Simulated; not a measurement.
# Magnetic orders of KNiF₃

KNiF₃, cubic, space group Pm3̄m (No. 221); a = 4.008 Å. Several collinear patterns were run to self-consistency, and a Heisenberg model was made from the exchange couplings of one of them. Level: PBEsol+U, with U = 6 eV on Ni d.

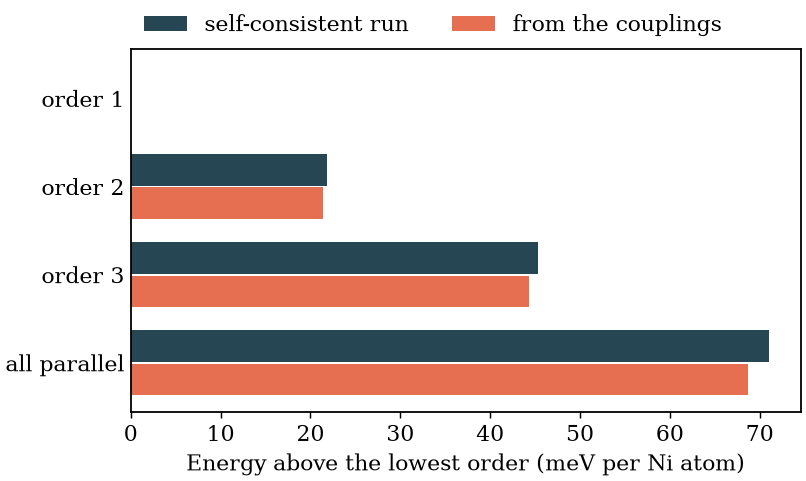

The table tells how many Ni neighbours at a given distance are antiparallel, for the strongest couplings that tell these orders apart (J in meV). Turning one neighbour from parallel to antiparallel adds 2J to the energy per atom.

| order | of 6 at 4.01 Å (J = −5.73) | of 12 at 5.67 Å (J = −0.10) | self-consistent (meV) | from couplings (meV) |
| --- | --- | --- | --- | --- |
| order 1 | 6 | 0 | 0.00 | 0.00 |
| order 2 | 4 | 8 | 21.9 | 21.4 |
| order 3 | 2 | 8 | 45.4 | 44.3 |
| all parallel | 0 | 0 | 71.0 | 68.7 |

Of the four collinear orders, order 1 is lowest, 21.9 meV under order 2. By the couplings that comes mainly from the neighbours at 4.01 Å, of which 6 point the other way in order 1 and 4 in order 2. The parallel order costs the most, 71.0 meV. Other patterns weren't tried. The couplings were taken from small rotations of the moments in the lowest state alone, yet they place the other orders to within 2.26 meV. The measured Néel temperature is about 245 K (arXiv:2110.13026). The cell is a computed one from the Materials Project, not a measured one.

What the underlying runs cost (PBEsol+U, spin-polarised, KNiF3, cutoff 420 eV), all on 4 threads of Arm Neoverse V2, shared host:

| run | atoms | k-mesh | wall time |
| --- | --- | --- | --- |
| SCF | 5 | 8×8×8 | 6.7 s |
| SCF | 10 | 4×8×8 | 4.3 s |
| SCF | 10 | 8×8×4 | 12 s |
| SCF | 10 | 8×4×8 | 8.8 s |
| SCF, exchange couplings and bands, from a saved state | 10 | 4×8×8 | 3.4 min |

Each time is that of one step. Some steps read the files of earlier runs, which need not all be listed here.
